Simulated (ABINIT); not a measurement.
**Positron calculation of HfB (part 1 of 2)**

The run: positron calculation of HfB (2 atoms in the cell). Method and program: Kohn-Sham DFT of a periodic cell, PBE, JTH PAW PBE v2.0, no spin polarisation (ABINIT 10.8.3).

The structure derives from an entry of the Crystallography Open Database.

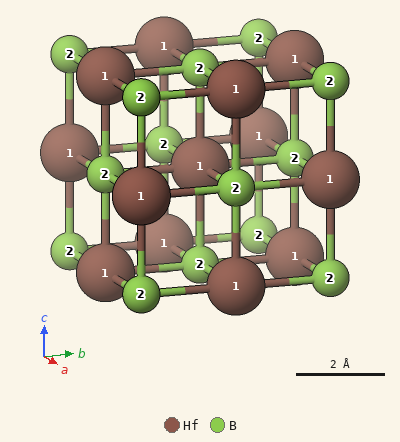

**Figure 1.** The structure as given in the input (ball-and-stick view of the cell 4 times as large as that of the calculation, set on its symmetry axes, seen slightly off an axis; atoms are numbered from 1 in the order of the input). An atom can appear more than once, as a periodic image.

Results in brief

| quantity | value |
| --- | --- |
| outcome | converged |
| space group (tolerance 0.01 Å) | Fm-3m (225) |
| electrons treated | 15 |
| free energy | −1439.8694 eV |
| positron lifetime (one of the program's estimates) | 92.7 ps |
| Fermi energy | −0.583 eV |
| gap on the k-point mesh | none (metallic) |
| pressure | 29.65 GPa |
| largest force (length of the vector) | under 0.001 eV/Å |
| hardware | 1 thread of Arm Neoverse N1, 98 GiB of memory available, shared host |
| wall time | 12 s |
| peak memory | 0.08 GiB |

Notes

Settings chosen away from the usual ones: k set to [9, 9, 9] (from [7, 7, 7]); nline set to 2. Points of doubt noted for this run: cutoff too low for stress; PAW basis incomplete for positron. Spin–orbit coupling is left out, which matters for Hf. The cell is under a pressure of 30 GPa at this level, so it is not at its equilibrium volume.

The input
```
# Datasets
ndtset 2

# Pseudopotentials
pp_dirpath "./"
pseudos "Hf.GGA_PBE-JTH.xml, B.GGA_PBE-JTH.xml"

# Structure
acell 3.2668333291 3.2668333291 3.2668333291 Angstrom
rprim
     0.0000000000     0.7071067812     0.7071067812
     0.7071067812     0.0000000000     0.7071067812
     0.7071067812     0.7071067812     0.0000000000
ntypat 2
znucl 72 5
natom 2
typat 1 2
xred
            1/2            1/2            1/2
            0.0            0.0            0.0

# Plane-wave basis
ecut 14.0
pawecutdg 28.0

# Exchange and correlation
ixc 11

# SCF cycle
nstep 80
nline 2

# Output
iomode 3
prteig 0
prtebands 0
prtwf 0

# Dataset 1: electrons
kptopt1 1
ngkpt1 9 9 9
nshiftk1 1
shiftk1 0.0 0.0 0.0
nband1 12
occopt1 3
tsmear1 0.00183747
tolvrs1 1.0e-10
prtden1 1

# Dataset 2: positron in the electrons' density
positron2 1
ixcpositron2 1
getden2 1
kptopt2 0
nkpt2 1
kpt2 0.0 0.0 0.0
nband2 1
occopt2 2
occ2 1.0
posocc2 1.0
toldfe2 1.0e-7
nline2 10
nnsclo2 2
optforces2 0
optstress2 0
prtden2 0
```

Launched with:
```bash
abinit run.abi > log 2>&1
```

The program's output
```
.Version 10.8.3 of ABINIT
 DATASET    1 : space group Fm -3 m (#225); Bravais cF (face-center cubic)
================================================================================
 Values of the parameters that define the memory need for DATASET  1.
     intxc =       0    ionmov =       0      iscf =      17    lmnmax =      18
     lnmax =       6     mgfft =      24  mpssoang =       3    mqgrid =    3001
     natom =       2  nloc_mem =       2    nspden =       1   nspinor =       1
    nsppol =       1      nsym =      48    n1xccc =       1    ntypat =       2
    occopt =       3   xclevel =       2
       mpw =         432          nfft =       13824          nkpt =          35
 PAW method is used; the additional fine FFT grid is defined by:
   mgfftf=        30    nfftf =     27000
================================================================================
================================================================================

 DATASET    2 : space group Fm -3 m (#225); Bravais cF (face-center cubic)
================================================================================
 Values of the parameters that define the memory need for DATASET  2.
     intxc =       0    ionmov =       0      iscf =      17    lmnmax =      18
     lnmax =       6     mgfft =      24  mpssoang =       3    mqgrid =    3001
     natom =       2  nloc_mem =       2    nspden =       1   nspinor =       1
    nsppol =       1      nsym =      48    n1xccc =       1    ntypat =       2
    occopt =       2   xclevel =       2
       mpw =         206          nfft =       13824          nkpt =           1
 PAW method is used; the additional fine FFT grid is defined by:
   mgfftf=        30    nfftf =     27000
================================================================================
================================================================================

--------------------------------------------------------------------------------
------------- Echo of variables that govern the present computation ------------
--------------------------------------------------------------------------------
 -outvars: echo values of preprocessed input variables --------
            acell      6.1734202910E+00  6.1734202910E+00  6.1734202910E+00 Bohr
              amu      1.78490000E+02  1.08110000E+01
             ecut      1.40000000E+01 Hartree
           getden1          0
           getden2          1
              ixc          11
           jdtset        1    2
           kptopt1          1
           kptopt2          0
         kptrlatt        9    0    0      0    9    0      0    0    9
          kptrlen1     5.55607826E+01
          kptrlen2     3.00000000E+01
            natom           2
            nband1         12
            nband2          1
           ndtset           2
            ngfft          24      24      24
          ngfftdg          30      30      30
             nkpt1         35
             nkpt2          1
            nline1          2
            nline2         10
           nnsclo1          0
           nnsclo2          2
            nstep          80
             nsym          48
           ntypat           2
           occopt1          3
           occopt2          2
        optforces1          2
        optforces2          0
        optstress1          1
        optstress2          0
        pawecutdg      2.80000000E+01 Hartree
         positron1          0
         positron2          1
           prtden1          1
           prtden2          0
        prtebands           0
           prteig           0
            prtwf           0
            rprim      0.0000000000E+00  7.0710678120E-01  7.0710678120E-01
                       7.0710678120E-01  0.0000000000E+00  7.0710678120E-01
                       7.0710678120E-01  7.0710678120E-01  0.0000000000E+00
           shiftk1     0.00000000E+00  0.00000000E+00  0.00000000E+00
           shiftk2     5.00000000E-01  5.00000000E-01  5.00000000E-01
          spgroup         225
           toldfe1     0.00000000E+00 Hartree
           toldfe2     1.00000000E-07 Hartree
           tolvrs1     1.00000000E-10
           tolvrs2     0.00000000E+00
           tsmear1     1.83747000E-03 Hartree
           tsmear2     1.00000000E-02 Hartree
            typat      1  2
           useylm           1
           xangst      2.3100000001E+00  2.3100000001E+00  2.3100000001E+00
                       0.0000000000E+00  0.0000000000E+00  0.0000000000E+00
            xcart      4.3652673510E+00  4.3652673510E+00  4.3652673510E+00
                       0.0000000000E+00  0.0000000000E+00  0.0000000000E+00
             xred      5.0000000000E-01  5.0000000000E-01  5.0000000000E-01
                       0.0000000000E+00  0.0000000000E+00  0.0000000000E+00
            znucl       72.00000    5.00000

================================================================================

 chkinp: Checking input parameters for consistency, jdtset=   1.

 chkinp: Checking input parameters for consistency, jdtset=   2.

================================================================================
== DATASET  1 ==================================================================

--- !DatasetInfo
iteration_state: {dtset: 1, }
dimensions: {natom: 2, nkpt: 35, mband: 12, nsppol: 1, nspinor: 1, nspden: 1, mpw: 432, }
cutoff_energies: {ecut:  14.0, pawecutdg:  28.0, }
electrons: {nelect:   1.50000000E+01, charge:   0.00000000E+00, occopt:   3.00000000E+00, tsmear:   1.83747000E-03, }
meta: {optdriver: 0, ionmov: 0, optcell: 0, iscf: 17, paral_kgb: 0, }
...

 Exchange-correlation functional for the present dataset will be:
  GGA: Perdew-Burke-Ernzerhof functional - ixc=11
  J.P.Perdew, K.Burke, M.Ernzerhof, PRL 77, 3865 (1996)

 Real(R)+Recip(G) space primitive vectors, cartesian coordinates (Bohr,Bohr^-1):
 R(1)=  0.0000000  4.3652674  4.3652674  G(1)= -0.1145405  0.1145405  0.1145405
 R(2)=  4.3652674  0.0000000  4.3652674  G(2)=  0.1145405 -0.1145405  0.1145405
 R(3)=  4.3652674  4.3652674  0.0000000  G(3)=  0.1145405  0.1145405 -0.1145405
 Unit cell volume ucvol=  1.6636522E+02 bohr^3
 Angles (23,13,12)=  6.00000000E+01  6.00000000E+01  6.00000000E+01 degrees

 Coarse grid specifications (used for wave-functions):

 getcut: wavevector=  0.0000  0.0000  0.0000  ngfft=  24  24  24
         ecut(hartree)=     14.000   => boxcut(ratio)=   2.30811

 getcut : COMMENT -
  Note that boxcut > 2.2 ; recall that boxcut=Gcut(box)/Gcut(sphere) = 2
  is sufficient for exact treatment of convolution.
  Such a large boxcut is a waste : you could raise ecut
  e.g. ecut=   18.645780 Hartrees makes boxcut=2

 Fine grid specifications (used for densities):

 getcut: wavevector=  0.0000  0.0000  0.0000  ngfft=  30  30  30
         ecut(hartree)=     28.000   => boxcut(ratio)=   2.04236

--- Pseudopotential description ------------------------------------------------
- pspini: atom type   1  psp file is ./Hf.GGA_PBE-JTH.xml
 Pseudopotential format is: paw10
 basis_size (lnmax)=  6 (lmn_size= 18), orbitals=   0   0   1   1   2   2
 Spheres core radius: rc_sph= 2.41119446
 Shapefunction is SIN type: shapef(r)=[sin(pi*r/rshp)/(pi*r/rshp)]**2
 Radius for shape functions =  2.41119446
 Compensation charge density is not taken into account in XC energy/potential

- pspini: atom type   2  psp file is ./B.GGA_PBE-JTH.xml
 Pseudopotential format is: paw10
 basis_size (lnmax)=  4 (lmn_size=  8), orbitals=   0   0   1   1
 Spheres core radius: rc_sph= 1.70616958
 Shapefunction is SIN type: shapef(r)=[sin(pi*r/rshp)/(pi*r/rshp)]**2
 Radius for shape functions =  1.40269776
 Compensation charge density is not taken into account in XC energy/potential

   1.45535762E+03                                ecore*ucvol(ha*bohr**3)
--------------------------------------------------------------------------------

================================================================================

--- !BeginCycle
iteration_state: {dtset: 1, }
solver: {iscf: 17, nstep: 80, nline: 2, wfoptalg: 10, }
tolerances: {tolvrs: 1.00E-10, }
...

     iter   Etot(hartree)      deltaE(h)  residm     nres2
 ETOT  1  -52.535700454519    -5.254E+01 1.976E+00 2.774E+00
 ETOT  2  -52.913161817307    -3.775E-01 1.834E-01 2.181E-01
 ETOT  3  -52.913927297177    -7.655E-04 7.095E-02 8.688E-03
 ETOT  4  -52.914191699727    -2.644E-04 3.749E-02 1.414E-03
 ETOT  5  -52.914220704821    -2.901E-05 1.876E-02 2.518E-05
 ETOT  6  -52.914224493676    -3.789E-06 9.291E-03 9.899E-06
 ETOT  7  -52.914224937269    -4.436E-07 1.015E-02 1.720E-06
 ETOT  8  -52.914225003254    -6.598E-08 1.152E-02 2.326E-07
 ETOT  9  -52.914225013365    -1.011E-08 1.616E-02 3.422E-08
 ETOT 10  -52.914225014213    -8.475E-10 1.724E-02 1.000E-09
 ETOT 11  -52.914225014333    -1.199E-10 1.568E-02 5.158E-10
 ETOT 12  -52.914225014272     6.057E-11 1.274E-02 3.260E-11

 At SCF step   12       nres2   =  3.26E-11 < tolvrs=  1.00E-10 =>converged.

 Cartesian components of stress tensor (hartree/bohr^3)
  sigma(1 1)= -1.00764447E-03  sigma(3 2)=  0.00000000E+00
  sigma(2 2)= -1.00764447E-03  sigma(3 1)=  0.00000000E+00
  sigma(3 3)= -1.00764447E-03  sigma(2 1)=  0.00000000E+00

--- !ResultsGS
iteration_state: {dtset: 1, }
comment   : Summary of ground state results
lattice_vectors:
- [  0.0000000,   4.3652674,   4.3652674, ]
- [  4.3652674,   0.0000000,   4.3652674, ]
- [  4.3652674,   4.3652674,   0.0000000, ]
lattice_lengths: [   6.17342,    6.17342,    6.17342, ]
lattice_angles: [ 60.000,  60.000,  60.000, ] # degrees, (23, 13, 12)
lattice_volume:   1.6636522E+02
convergence: {deltae:  6.057E-11, res2:  3.260E-11, residm:  1.274E-02, diffor: null, }
etotal    :  -5.29142250E+01
entropy   :   0.00000000E+00
fermie    :  -2.14351185E-02
cartesian_stress_tensor: # hartree/bohr^3
- [ -1.00764447E-03,   0.00000000E+00,   0.00000000E+00, ]
- [  0.00000000E+00,  -1.00764447E-03,   0.00000000E+00, ]
- [  0.00000000E+00,   0.00000000E+00,  -1.00764447E-03, ]
pressure_GPa:   2.9646E+01
xred      :
- [  5.0000E-01,   5.0000E-01,   5.0000E-01, Hf]
- [  0.0000E+00,   0.0000E+00,   0.0000E+00,  B]
cartesian_forces: # hartree/bohr
- [ -0.00000000E+00,  -0.00000000E+00,  -0.00000000E+00, ]
- [ -0.00000000E+00,  -0.00000000E+00,  -0.00000000E+00, ]
force_length_stats: {min:   0.00000000E+00, max:   0.00000000E+00, mean:   0.00000000E+00, }
...

 Integrated electronic density in atomic spheres:
 ------------------------------------------------
 Atom  Sphere_radius  Integrated_density
    1        2.41119          9.78074520
    2        1.70617          1.84004430

================================================================================

 ----iterations are completed or convergence reached----
```
